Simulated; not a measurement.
# Bi2Te3 (Tellurobismuthite): G0W0 against the exchange fraction of its start

How do the start's gap and the G0W0 gap of Bi2Te3 (Tellurobismuthite) follow the exact-exchange fraction?

Program: an electronic-structure code. Level of theory: G0W0 on a series of starts, plane waves, PAW. Results are calculated unless marked as measured.

**What was measured.**

- Gap 170 meV: fundamental gap, upper end of quoted experimental range; earlier experiments; bulk crystal (quoted in “Bulk Band Structure of Bi2Te3”, 2014, arxiv:1403.3050).

- Gap 175 ± 10 meV: direct gap in the mirror planes; Landau level spectroscopy, quoted from earlier work; film (quoted in “Electronic band structure of Sb2Te3”, 2023, arxiv:2312.07402).

- Gap 0.14 eV: indirect optical gap from Tauc plot; FTIR optical absorption; 300 K; ceramic (individual Bi2Te3) (“Metavalently bonded tellurides: the essence of improved thermoelectric performance in elemental Te”, 2024, pmc:11014947).

- Gap 145 meV: indirect bulk gap, separation between bulk valence band and bulk conduction band from ARPES; ARPES (He I, 21.2 eV); 300 K; film (10 quintuple layer MBE film, air-exposed for 5 min so that the conduction band is occupied) on BaF2 (111) (“Intrinsic conduction through topological surface states of insulating Bi2Te3 epitaxial thin films”, 2014, arxiv:1410.1356).

- Gap 130 meV: fundamental gap, lower end of quoted experimental range; earlier experiments; bulk crystal (quoted in “Bulk Band Structure of Bi2Te3”, 2014, arxiv:1403.3050).

This is a selection; 1 further report is not listed.

This is a report of a sequence of runs, with most program output left out.

### 1. The structure

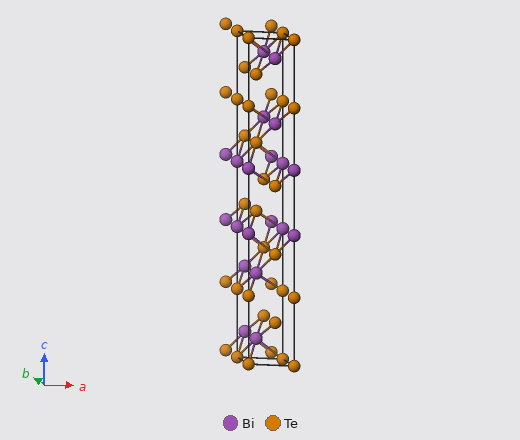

The starting structure, seen slightly off an axis (bismuth purple, tellurium orange). 1×2×1 cells are drawn. This picture shows the conventional cell, with its axes. Bonds to atoms that aren't drawn are left out. Some periodic images of atoms are drawn too.

The cell and positions come from the Crystallography Open Database and are kept as given unless a step says otherwise. Spin-orbit coupling is left out unless a step names it.

### 2. Start PBE

Now the one-shot GW correction: screening in the RPA, then the self-energy of the levels asked for. This step takes PAW set soft_1 files.

This step: G0W0 on PBE, plane waves, PAW; PAW set soft_1.

File input.yaml:

```yaml
crystal:
  lattice:
    - [2.193, 1.2661291403, 10.1656666667]
    - [-2.193, 1.2661291403, 10.1656666667]
    - [0.0, -2.5322582807, 10.1656666667]
  atoms:
    - { symbol: Bi, position: [0.4, 0.4, 0.4] }
    - { symbol: Bi, position: [0.6, 0.6, 0.6] }
    - { symbol: Te, position: [0.0, 0.0, 0.0] }
    - { symbol: Te, position: [0.2095, 0.2095, 0.2095] }
    - { symbol: Te, position: [0.7905, 0.7905, 0.7905] }
kpoints:
  mp_grid: { grid: [4, 4, 4] }
hamiltonian:
  xc: pbe
  pseudopotentials: { kind: paw, paw: { folder: soft_1 } }
scf:
  occupations: { method: fixed }
gw:
  n_empty_bands: 706
  ecut_chi: 150.0
  qp_bands: [v2, c2]
  qp_kpoints: band_edges
  screening: { model: contour_deformation }
```

Started as:

```
$ dft run input.yaml --threads 3 --pin off --max-ram 92160MiB --backend cuda --events-out ev --progress --plain --runs-dir out --devices 1 --max-vram 13GiB
```

It took 79 s on 1 × NVIDIA H100 80GB HBM3 (shared by 6 runs) with 3 threads of AMD EPYC 7R13 (Zen 3), shared host; peak memory 2.8 GiB; 2.2 min of CPU time.

This step gave:

| Quantity | Value |
| --- | --- |
| bands summed | 745 |
| RPA ε∞ on this mesh (eigenvalues) | 47.19, 47.19, 53.82 |
| plane waves in the screening matrix | 729 |
| q-points in the mesh | 64 |
| G0W0 gap on the mesh | 0.5008 eV |
| k of the valence top | 0, 0, 0 |
| k of the conduction bottom | 0, 0, 0 |
| starting gap on the mesh | 0.2997 eV |
| Z at the valence top | 0.7524 |
| Z at the conduction bottom | 0.7702 |
| least direct G0W0 gap on the computed points | 0.5008 eV |

The gap on the mesh goes from 0.30 eV to 0.50 eV, a correction of +0.20 eV. Between the two edge states, bare exchange in place of the xc potential would open the gap by 3.07 eV, and correlation takes back 2.87 eV.

### 3. Start PBE with 10 % screened exact exchange

The share of exact exchange in the start is moved, to follow start and result together. These starts are built on PBE, whatever the semilocal base run was.

This step: G0W0 on PBE, screened, (fraction 0.1, omega 0.2078 1/A), plane waves, PAW; PAW set soft_1.

input.yaml: that of step 2 with these lines changed.

```diff
@@ -14,3 +14,6 @@
 hamiltonian:
-  xc: pbe
+  xc:
+    exchange: pbe
+    correlation: pbe
+    exx: { coeff: 0.1, omega: 0.2078 }
   pseudopotentials: { kind: paw, paw: { folder: soft_1 } }
```

Elapsed: 3 min, on 1 × NVIDIA H100 80GB HBM3 (shared by 6 runs) with 3 threads; peak memory 3.5 GiB; 4 min of CPU time.

Numbers from this step:

- bands summed: 745
- RPA ε∞ on this mesh (eigenvalues): 36.91, 38.78, 38.78
- plane waves in the screening matrix: 729
- q-points in the mesh: 64
- G0W0 gap on the mesh: 0.5541 eV
- k of the valence top: 0, 0, 0
- k of the conduction bottom: 0, 0, 0
- starting gap on the mesh: 0.4249 eV
- Z at the valence top: 0.7605
- Z at the conduction bottom: 0.7771
- least direct G0W0 gap on the computed points: 0.5541 eV

Against the run with 4×4×4 mesh, 706 empty bands, screening to 150 eV, PAW set soft_1 files on PBE, the gap moves by +0.05 eV, while the start moved by +0.13 eV.

### 4. Start PBE with 20 % screened exact exchange

This step: G0W0 on PBE, screened, (fraction 0.2, omega 0.2078 1/A), plane waves, PAW; PAW set soft_1.

input.yaml: that of step 3 with these lines changed.

```diff
@@ -17,3 +17,3 @@
     correlation: pbe
-    exx: { coeff: 0.1, omega: 0.2078 }
+    exx: { coeff: 0.2, omega: 0.2078 }
   pseudopotentials: { kind: paw, paw: { folder: soft_1 } }
```

Run time: 3.8 min. Hardware: 1 × NVIDIA H100 80GB HBM3 (shared by 6 runs) with 3 threads; peak memory 3.5 GiB.

Numbers from this step:

```yaml
bands_summed: 745
rpa_eps_infinity_on_this_mesh_eigenvalues: 28.54, 32.39, 32.39
plane_waves_in_the_screening_matrix: 729
g0w0_gap_on_the_mesh: 0.6048 eV
k_of_the_valence_top: 0, 0, 0
k_of_the_conduction_bottom: 0, 0, 0
starting_gap_on_the_mesh: 0.5667 eV
least_direct_g0w0_gap_on_the_computed_points: 0.6048 eV
```

Against the run with 4×4×4 mesh, 706 empty bands, screening to 150 eV, PAW set soft_1 files on PBE with 10 % screened exact exchange, the gap moves by +0.05 eV, while the start moved by +0.14 eV.

### 5. Start PBE with 30 % screened exact exchange

This step: G0W0 on PBE, screened, (fraction 0.3, omega 0.2078 1/A), plane waves, PAW; PAW set soft_1.

input.yaml: that of step 4 with these lines changed.

```diff
@@ -17,3 +17,3 @@
     correlation: pbe
-    exx: { coeff: 0.2, omega: 0.2078 }
+    exx: { coeff: 0.3, omega: 0.2078 }
   pseudopotentials: { kind: paw, paw: { folder: soft_1 } }
```

Wall time 3 min (1 × NVIDIA H100 80GB HBM3 (shared by 6 runs) with 3 threads); peak memory 3.4 GiB.

Numbers from this step:

```
bands summed                                 : 745
RPA ε∞ on this mesh (eigenvalues)            : 23.38, 27.43, 27.43
plane waves in the screening matrix          : 729
G0W0 gap on the mesh                         : 0.6608 eV
k of the valence top                         : 0, 0, 0
k of the conduction bottom                   : 0, 0, 0
starting gap on the mesh                     : 0.7245 eV
least direct G0W0 gap on the computed points : 0.6608 eV
```

Against the run with 4×4×4 mesh, 706 empty bands, screening to 150 eV, PAW set soft_1 files on PBE with 20 % screened exact exchange, the gap moves by +0.06 eV, while the start moved by +0.16 eV.

### 6. Start PBE with 60 % screened exact exchange

This step: G0W0 on PBE, screened, (fraction 0.6, omega 0.2078 1/A), plane waves, PAW; PAW set soft_1.

input.yaml: that of step 5 with these lines changed.

```diff
@@ -17,3 +17,3 @@
     correlation: pbe
-    exx: { coeff: 0.3, omega: 0.2078 }
+    exx: { coeff: 0.6, omega: 0.2078 }
   pseudopotentials: { kind: paw, paw: { folder: soft_1 } }
```

Run time: 3.4 min. Hardware: 1 × NVIDIA H100 80GB HBM3 (shared by 6 runs) with 3 threads; peak memory 3.4 GiB.

Numbers from this step:

- bands summed: 745
- RPA ε∞ on this mesh (eigenvalues): 15.02, 17.87, 17.87
- plane waves in the screening matrix: 729
- G0W0 gap on the mesh: 0.8527 eV
- k of the valence top: 0, 0, 0
- k of the conduction bottom: 0, 0, 0
- starting gap on the mesh: 1.286 eV
- least direct G0W0 gap on the computed points: 0.8527 eV

Against the run with 4×4×4 mesh, 706 empty bands, screening to 150 eV, PAW set soft_1 files on PBE with 30 % screened exact exchange, the gap moves by +0.19 eV, while the start moved by +0.56 eV.

### 7. Start PBE with 75 % screened exact exchange

This step: G0W0 on PBE, screened, (fraction 0.75, omega 0.2078 1/A), plane waves, PAW; PAW set soft_1.

input.yaml: that of step 6 with these lines changed.

```diff
@@ -17,3 +17,3 @@
     correlation: pbe
-    exx: { coeff: 0.6, omega: 0.2078 }
+    exx: { coeff: 0.75, omega: 0.2078 }
   pseudopotentials: { kind: paw, paw: { folder: soft_1 } }
```

Elapsed: 5 min, on 1 × NVIDIA H100 80GB HBM3 (shared by 6 runs) with 3 threads; peak memory 3.4 GiB; 7.3 min of CPU time.

This step gave:

```yaml
bands_summed: 745
rpa_eps_infinity_on_this_mesh_eigenvalues: 12.63, 14.90, 14.90
plane_waves_in_the_screening_matrix: 729
g0w0_gap_on_the_mesh: 0.9599 eV
k_of_the_valence_top: 0, 0, 0
k_of_the_conduction_bottom: 0, 0, 0
starting_gap_on_the_mesh: 1.610 eV
least_direct_g0w0_gap_on_the_computed_points: 0.9599 eV
```

Against the run with 4×4×4 mesh, 706 empty bands, screening to 150 eV, PAW set soft_1 files on PBE with 60 % screened exact exchange, the gap moves by +0.11 eV, while the start moved by +0.32 eV.

### 8. The series

All with 4×4×4 mesh, 706 empty bands, screening to 150 eV, PAW set soft_1 files. The hybrids mix exact exchange into PBE, at short range alone; the row at zero is PBE. Times are wall times on 1 × NVIDIA H100 80GB HBM3 (shared by 6 runs) with 3 threads of AMD EPYC 7R13 (Zen 3), shared host, good to a factor of about two.

```csv
exact-exchange fraction,starting gap (eV),G0W0 gap (eV),shift (eV),mean RPA ε∞,time
0,0.30,0.50,+0.20,49.40,79 s
0.1,0.42,0.55,+0.13,38.16,3 min
0.2,0.57,0.60,+0.04,31.11,3.8 min
0.3,0.72,0.66,−0.06,26.08,3 min
0.6,1.29,0.85,−0.43,16.92,3.4 min
0.75,1.61,0.96,−0.65,14.14,5 min
```

The parts of the quasiparticle energy at the two band edges (eV; QP = start + Σx + Σc − Vxc):

```csv
run,edge,start,Σx,Σc,Vxc,Z,QP
PBE,valence top,9.32,-14.61,-0.08,-14.34,0.75,8.96
PBE,conduction bottom,9.62,-10.04,-2.96,-12.84,0.77,9.46
PBE with 75 % screened exact exchange,valence top,8.49,-15.01,0.24,-15.05,0.81,8.76
PBE with 75 % screened exact exchange,conduction bottom,10.10,-9.02,-3.32,-11.96,0.82,9.72
```

For a hybrid start, Vxc holds its share of exact exchange.

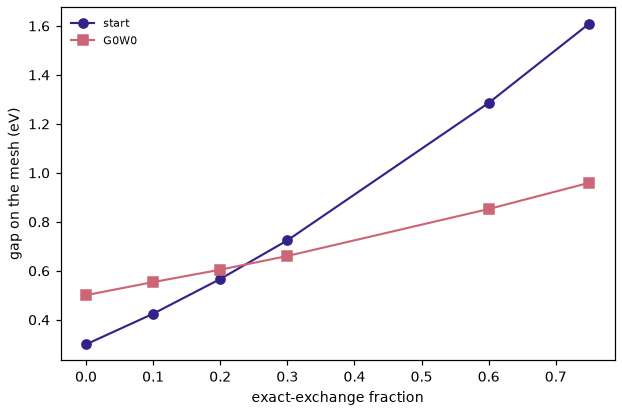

Starting and G0W0 gaps against the exact-exchange fraction.

### 9. Summary of results

```json
{
 "PBE": "start 0.30 eV, G0W0 0.50 eV",
 "PBE with 10 % screened exact exchange": "start 0.42 eV, G0W0 0.55 eV",
 "PBE with 20 % screened exact exchange": "start 0.57 eV, G0W0 0.60 eV",
 "PBE with 30 % screened exact exchange": "start 0.72 eV, G0W0 0.66 eV",
 "PBE with 60 % screened exact exchange": "start 1.29 eV, G0W0 0.85 eV",
 "PBE with 75 % screened exact exchange": "start 1.61 eV, G0W0 0.96 eV",
 "known limits": "not at the basis limit; model gap, bands may invert with spin-orbit coupling; mesh may overstate the screening; no spin-orbit coupling"
}
```

From 0 to 0.75 the starting gap changes by +1.31 eV and the G0W0 gap by +0.46 eV, while the mean ε∞ goes from 49.40 to 14.14. The correction changes sign near 0.24, where start and G0W0 agree at about 0.63 eV. Against experiment, by G0W0@PBE: the gap of 0.50 eV lies +0.33 eV from the measured 170 meV (kind not stated, quoted 2014); the direct gap of 0.50 eV lies +0.33 eV from the measured 175 ± 10 meV (direct, quoted 2023); the gap of 0.50 eV lies +0.36 eV from the measured 0.14 eV (indirect, 300 K, 2024); the gap of 0.50 eV lies +0.36 eV from the measured 145 meV (indirect, 300 K, on BaF2 (111), 2014); the gap of 0.50 eV lies +0.37 eV from the measured 130 meV (kind not stated, quoted 2014). An exciton line or allowed optical edge lies below the quasiparticle gap by the binding energy; a forbidden edge can push the onset above it. The fundamental gap at the top of the series is 0.96 eV. These are gaps on a coarse mesh. The calculation has static nuclei and no excitons; a measured gap holds zero-point and thermal motion, which mostly lowers it. With atoms this heavy the missing spin-orbit coupling can matter too. Bands and cutoff are finite, so the gap is not at the basis limit. The miss can reach some tenths of an eV and take either sign; the mesh is an error of its own. Where an edge is built on 6p states of lead, bismuth or thallium, scalar-relativistic gaps usually stand too wide, by a few tenths to over one eV. With atoms this heavy and so narrow a gap, spin-orbit coupling can invert the bands. These scalar-relativistic gaps are then model values, not to be set against experiment, and a spin-orbit change taken from DFT can't simply be added. For the PBE, PBE with 10 % screened exact exchange, PBE with 20 % screened exact exchange and PBE with 30 % screened exact exchange start: The RPA ε∞ on this mesh reaches over 25; with a narrow direct gap a coarse mesh can overstate it, and the correction is then too small.

[Paths, hosts, dates, memory and timing lines, banners, echoed tables and standing remarks are left out of the program output.]

[Logs are printed without paths, hosts, clocks, repeated set-up lines and the standing remarks that a program may print on its own settings, such as how far it seeks lower states.]

[Runs of the session that timed out or met a known fault of the program may be left out.]

[Cells called generated may have been cut or substituted from an entry of the Crystallography Open Database or the Materials Project.]

[Hosts, paths, dates, database ids (printed as entryN), source tags and the programs' standing remarks are cut or masked in the printed files.]
